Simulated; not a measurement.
## Starting-point dependence of the GW gap of InS (Pnnm)

How much of the starting functional survives in the G0W0 gap of InS (Pnnm)?

Method: G0W0 on several functionals, plane waves, PAW.

The database entry behind the starting cell differs from later determinations by our own check (old, unrefined inner coordinates), so it need not match the best structure at ambient conditions.

## (1) The structure

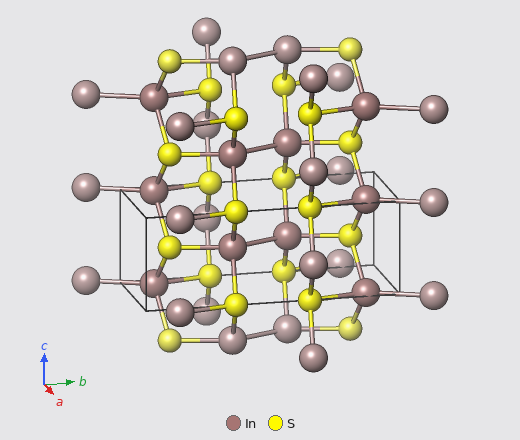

The starting structure, seen slightly off an axis (indium brown, sulfur yellow). 1×1×2 cells are drawn. Some periodic images of atoms are drawn too.

The cell and positions come from the Crystallography Open Database and are kept as given unless a step says otherwise. The default PAW set here is soft_2. Its files were made with PBE.

## (2) G0W0 on LDA

G0W0 replaces the xc potential by the self-energy, built once from these orbitals. Only a window of levels is corrected, while the sums run over the empty bands that the input names.

This step: G0W0 on LDA, plane waves, PAW.

File input.yaml:

```yaml
crystal:
  lattice:
    - [4.443, 0.0, 0.0]
    - [0.0, 10.642, 0.0]
    - [0.0, 0.0, 3.94]
  atoms:
    - { symbol: In, position: [0.125, 0.121, 0.0] }
    - { symbol: In, position: [0.875, 0.879, 0.0] }
    - { symbol: In, position: [0.625, 0.379, 0.5] }
    - { symbol: In, position: [0.375, 0.621, 0.5] }
    - { symbol: S, position: [0.995, 0.355, 0.0] }
    - { symbol: S, position: [0.005, 0.645, 0.0] }
    - { symbol: S, position: [0.495, 0.145, 0.5] }
    - { symbol: S, position: [0.505, 0.855, 0.5] }
kpoints:
  mp_grid: { grid: [4, 2, 4] }
hamiltonian:
  xc: lda
scf:
  occupations: { method: fixed }
gw:
  n_empty_bands: 1021
  ecut_chi: 180.0
  qp_bands: [v2, c2]
  qp_kpoints: band_edges
  screening: { model: contour_deformation }
```

Command:

```bash
> dft run input.yaml --threads 3 --pin off --max-ram 92160MiB --backend cuda --events-out ev --progress --plain --runs-dir out --devices 1 --max-vram 13GiB  # rebuilt from the run's record
```

Numbers of over 12 decimals in the logs are rounded to 6 here.

What it wrote:

```text
GPUs: using 1 of 1 available (devices: 1).
Engine: dft, x86_64-unknown-linux-gnu
Pseudopotentials: kind: paw
Pseudopotential: In, paw, valence charge 13, recommended cutoff 420 eV (normal), In.paw
Pseudopotential: S, paw, valence charge 6, recommended cutoff 420 eV (normal), S.paw
Functional definition: SPW92
  exchange = slater_x
  correlation = pw_c
device memory: the entry about to start is reckoned to put 2.4 GiB on a device that reports 51.7 GiB free (of which the cap on the GPU budget leaves the run 13.0 GiB)
GPU FFT provider: cuFFT
GPU libraries: cuBLAS 13.8.2, cuFFT 12.4.0, cuSOLVER 12.3.4
Crystal: 8 atoms, lattice volume = 186.293 Å³
Basis set: ecut = 420 eV, 3645 PW (Γ)
Bands: 46, of which v1, the nominal top of the filled ones, is band 38 counted from 1 (37 counted from 0)
Symmetry: 8 space group operations
Space group: Pnnm (ITA 58), of the structure as read, at distance tolerance 5.7e-5 Å
k-points: 18 of 32
Non-local potential: In, projectors of the file, l = 0: 2, l = 1: 2, l = 2: 2, l = 3: 2
Non-local potential: S, projectors of the file, l = 0: 2, l = 1: 2, l = 2: 2
PAW form: soft (Blöchl's): semilocal exchange-correlation on the pseudo side does not see the compensation charge
PAW frozen core: In, regenerated for the run's functional, and the local potential with it (the file was generated under x = pbe(κ = 0.804, μ = 0.219515), c = pbe(β = 0.066725))
PAW frozen core: S, regenerated for the run's functional, and the local potential with it (the file was generated under x = pbe(κ = 0.804, μ = 0.219515), c = pbe(β = 0.066725))
PAW one-centre angular grid: In, 590 points (default); XC on 64 Gauss nodes
PAW one-centre angular grid: S, 110 points (default); XC on 64 Gauss nodes
Initial density: superposition of atomic densities (neutral atoms: chi_scale 0, normalization atom), corrected by the library's trained network
Initial wavefunctions: pseudopotential atomic-orbital guess
GPU buffer pool allocated for 58320 grid points (all kernels)
GPU transforms: local potential and band sums: pruned to the plane-wave sphere, on 30×72×27
Functional: x = slater, c = lda
SCF iter   1: F=—  HF=-25311.024511 eV  |F-HF|=—  |Δ(HF+E_count)|=         —  Δρ=9.36e-3  dr2=2.11e-1  ethr=1.77e-3  ⟨swp⟩=5.0  Hψ=2647  notcnv=0  defer=105
preconditioner: auto → Resta (q_TF=auto, 2.350 Å⁻¹)  ε∞=4.2  [insulator: Δε(μ)=0.980 eV  Ē_g=13.242 eV  n_scr=42 (ndim 8)  ℏωp=23.7 eV  f_vac=0.000  ε∞_Penn≈4.2]
SCF iter   2: F=—  HF=-25310.968185 eV  |F-HF|=—  |Δ(HF+E_count)|=   5.63e-2  Δρ=3.73e-3  dr2=2.60e-2  ethr=2.78e-4  ⟨swp⟩=2.9  Hψ=1211  notcnv=0  defer=108
SCF iter   3: F=—  HF=-25310.959909 eV  |F-HF|=—  |Δ(HF+E_count)|=   8.28e-3  Δρ=8.38e-4  dr2=1.20e-3  ethr=3.42e-5  ⟨swp⟩=3.0  Hψ=1493  notcnv=0  defer=108
SCF iter   4: F=—  HF=-25310.959568 eV  |F-HF|=—  |Δ(HF+E_count)|=   3.41e-4  Δρ=1.71e-4  dr2=5.17e-5  ethr=1.58e-6  ⟨swp⟩=2.1  Hψ=1029  notcnv=0  defer=108
SCF iter   5: F=—  HF=-25310.959557 eV  |F-HF|=—  |Δ(HF+E_count)|=   1.13e-5  Δρ=4.85e-5  dr2=4.00e-6  ethr=6.80e-8  ⟨swp⟩=2.0  Hψ=1385  notcnv=0  defer=83
SCF iter   6: F=—  HF=-25310.959558 eV  |F-HF|=—  |Δ(HF+E_count)|=   8.92e-7  Δρ=7.31e-6  dr2=1.28e-7  ethr=5.26e-9  ⟨swp⟩=1.3  Hψ=810  notcnv=0  defer=83
SCF iter   7: F=-25310.959558 eV  HF=-25310.959558 eV  |F-HF|=3.86e-9  |Δ(HF+E_count)|=   3.99e-8  Δρ=2.13e-6  dr2=8.96e-9  ethr=1.32e-10  ⟨swp⟩=9.7  Hψ=2969  notcnv=0
SCF 1 converged in 7 iterations: F = -25310.959558 eV  dr2 = 8.96e-9
  greatest PAW one-centre occupation: 0.984 electrons in one spin orbital (limit 2), on the In atom at site 3 (counted from 0), in its partial waves of l = 2
device memory: the entry about to start is reckoned to put 3.0 GiB (of the 3.1 GiB reckoned in all, the device holds 0.1 GiB already) on a device that reports 50.8 GiB free (of which the cap on the GPU budget leaves the run 12.9 GiB)
NSCF: frozen V_eff on 18 k-points
the band table was solved once the SCF had ended and its energy, with any forces and stress, was formed, with the checks that follow a solve (3205 applications of the Hamiltonian). They found nothing against the state; the energy, forces and stress were not computed again (output.eigenvalues in the input reference)
device memory: the entry about to start is reckoned to put 8.1 GiB on a device that reports 50.9 GiB free (of which the cap on the GPU budget leaves the run 13.0 GiB)
NSCF: frozen V_eff on 18 k-points
G₀W₀ screening: q 1/18
[... further progress lines ...]
SCF converged after 7 iterations
Free energy (F): -25310.959558 eV
Harris-Foulkes:  -25310.959558 eV  (|F-HF|=3.86e-9)
Internal energy: -25310.959558 eV  (E = F + TS)
E sigma→0 (E₀):  -25310.959558 eV
Fermi energy:    7.329736 eV
--- Per-component energies (eV) ---
  E_band       = -178.073180
  E_kinetic    = 1399.710726
  E_local      = -5327.610110  (includes V_loc(G=0)·N_el)
  E_nonlocal   = 1600.692420
  E_hartree    = 2069.760737
  E_xc         = -1236.966657
  E_vxc        = -752.656258  (∫ρ·V_xc dr)
  E_paw        = -18338.560549  (= ΣΔE_a)
  E_vpaw       = -1237.733462  (= ΣTr[D̂ρ^β])
  E_aug_tail   = 0.000107  (compensation charges beyond the density's cutoff)
  E_ewald      = -5479.737168
  E_core_change = 1.750936  (= ΣΔE_core)
  E_smearing   = -0.000000  (= −TS)
  E_closure    = -0.000000  (closes the sum)
  Σ components = -25310.959558   (vs F -25310.959558, Δ=0.00e0)
--- Band table (eV; the first three rows and the last of 18) ---
  k-point 0: bands = [... 34 lower, 5.6699, 6.1617, 6.2842, 6.5082, 8.6197, 9.7728, 10.5292, 10.8025, ... 4 higher]
  k-point 1: bands = [... 34 lower, 5.9933, 6.2324, 6.2937, 6.4848, 9.6354, 9.8627, 10.0691, 10.8244, ... 4 higher]
  k-point 2: bands = [... 34 lower, 6.3613, 6.3613, 6.5656, 6.5656, 9.3292, 9.3292, 10.1881, 10.1881, ... 4 higher]
  k-point 17: bands = [... 34 lower, 4.7072, 4.7072, 6.4602, 6.4602, 8.3556, 8.3556, 11.4081, 11.4081, ... 4 higher]
--- G₀W₀: contour deformation, 7 samples at zero and on the imaginary axis and 1 off it, 32 q-points, 1021 empty bands' worth ---
  eigenvalues of the whole cell's RPA ε∞ on this k-mesh (on a slab, of 1 + 4πα/V) = 9.0655, 9.3479, 16.1857; static W/v taken at q = 0 is 0.091718
  bands read: the sum over 1059 bands ends inside a degenerate multiplet in 14 slots, whose members it reads at an even weight; the widest, k=2: bands 1059 to 1060 (counted from 1) at 1/2 each
  gw.qp_kpoints: band_edges: 11 of 18 stored k-points solved, in 1 pass; an edge of the gap read off the rows below is read off those points alone
    valence top: of the k-points left out ik 10 came nearest to being solved in a further pass, in band 37 (counted from 1, as in the quasiparticle table): it holds the edge there only if its correction is more favourable than any solved in that band by at least 0.672 eV; those differ by 0.123 eV
    conduction bottom: of the k-points left out ik 11 came nearest to being solved in a further pass, in band 39 (counted from 1, as in the quasiparticle table): it holds the edge there only if its correction is more favourable than any solved in that band by at least 0.476 eV; those differ by 0.154 eV
    ik  band        ε_KS         Σx   Σc(E_QP)       V_xc       Z   E_QP_lin       E_QP  E_QP is
     0    37      6.2842   -18.4005     2.0321   -15.8888  0.7275     5.7993     5.8046  root
     0    38      6.5082   -16.4076     1.1059   -14.9513  0.7379     6.1554     6.1578  root
     0    39      8.6197   -11.7141    -3.4094   -15.3532  0.7646     8.8500     8.8495  root
     0    40      9.7728   -11.8542    -3.9289   -16.0169  0.7368    10.0077    10.0065  root
     2    37      6.5656   -15.4050     0.9354   -14.0705  0.7568     6.1637     6.1665  root
     2    38      6.5656   -15.4050     0.9354   -14.0705  0.7568     6.1637     6.1665  root
     2    39      9.3292    -7.9745    -3.8036   -11.9677  0.7786     9.5194     9.5189  root
     2    40      9.3292    -7.9745    -3.8036   -11.9677  0.7786     9.5194     9.5189  root
     3    37      6.3596   -15.8353     1.2572   -14.1927  0.7392     5.9709     5.9743  root
     3    38      6.3596   -15.8353     1.2572   -14.1927  0.7392     5.9709     5.9743  root
     3    39      8.4094   -11.4895    -3.3066   -15.0043  0.7611     8.6180     8.6176  root
     3    40      8.4094   -11.4895    -3.3066   -15.0043  0.7611     8.6180     8.6176  root
     4    37      6.7366   -16.4190     1.2655   -14.7310  0.7448     6.3108     6.3141  root
     4    38      6.7366   -16.4190     1.2655   -14.7310  0.7448     6.3108     6.3141  root
     4    39      8.9672   -10.2624    -3.8498   -14.3971  0.7667     9.2533     9.2521  root
     4    40      8.9672   -10.2624    -3.8498   -14.3971  0.7667     9.2533     9.2521  root
     6    37      6.3631   -16.3925     1.3806   -14.6136  0.7352     5.9611     5.9647  root
     6    38      7.0164   -17.0841     1.2548   -15.4235  0.7403     6.6076     6.6106  root
     6    39      9.2946   -10.7624    -3.9657   -15.0319  0.7631     9.5999     9.5984  root
     6    40      9.7378   -11.0226    -4.0904   -15.4153  0.7500    10.0417    10.0401  root
     7    37      6.5201   -17.4604     1.5252   -15.4940  0.7391     6.0750     6.0789  root
     7    38      6.8461   -17.1029     1.4157   -15.2453  0.7400     6.4005     6.4043  root
     7    39      9.7227   -11.1172    -4.1848   -15.6452  0.7562    10.0680    10.0658  root
     7    40      9.8650    -9.4179    -4.2500   -13.9971  0.7651    10.1962    10.1942  root
[...]
15    37      7.3297   -16.8037     0.9849   -15.4292  0.7492     6.9378     6.9402  root
    15    38      7.3297   -16.8037     0.9849   -15.4292  0.7492     6.9378     6.9402  root
    15    39      9.1433    -9.1420    -3.9819   -13.4275  0.7741     9.4483     9.4469  root
    15    40      9.1433    -9.1420    -3.9819   -13.4275  0.7741     9.4483     9.4469  root
    17    37      6.4602   -16.7579     1.5348   -14.7693  0.7381     6.0018     6.0063  root
    17    38      6.4602   -16.7579     1.5348   -14.7693  0.7381     6.0018     6.0063  root
    17    39      8.3556   -10.4673    -3.7238   -14.4998  0.7697     8.6655     8.6644  root
    17    40      8.3556   -10.4673    -3.7238   -14.4998  0.7697     8.6655     8.6644  root
```

It took 59 s on 1 × NVIDIA H100 80GB HBM3 (shared by 6 runs) with 3 threads of AMD EPYC 7R13 (Zen 3), shared host; peak memory 5 GiB.

Numbers from this step:

| Quantity | Value |
| --- | --- |
| bands summed | 1059 |
| RPA ε∞ on this mesh (eigenvalues) | 9.066, 9.348, 16.19 |
| plane waves in the screening matrix | 1043 |
| q-points in the mesh | 32 |
| G0W0 gap on the mesh | 1.677 eV |
| k of the valence top | -0.5, -0.5, 0 |
| k of the conduction bottom | 0, -0.5, 0 |
| starting gap on the mesh | 1.026 eV |
| Z at the valence top | 0.7492 |
| Z at the conduction bottom | 0.7611 |
| least direct G0W0 gap on the computed points | 2.507 eV |

The gap on the mesh goes from 1.03 eV to 1.68 eV, a correction of +0.65 eV, though a band edge has moved to another state.

(Part 1 of 2 ends here.)

[Paths, hosts, dates, memory and timing lines, banners, echoed tables and standing remarks are left out of the program output.]

[Logs are printed without paths, hosts, clocks, repeated set-up lines and the standing remarks that a program may print on its own settings, such as how far it seeks lower states.]

[Runs of the session that timed out or met a known fault of the program may be left out.]

[Cells called generated may have been cut or substituted from an entry of the Crystallography Open Database or the Materials Project.]

[Hosts, paths, dates, database ids (printed as entryN), source tags and the programs' standing remarks are cut or masked in the printed files.]
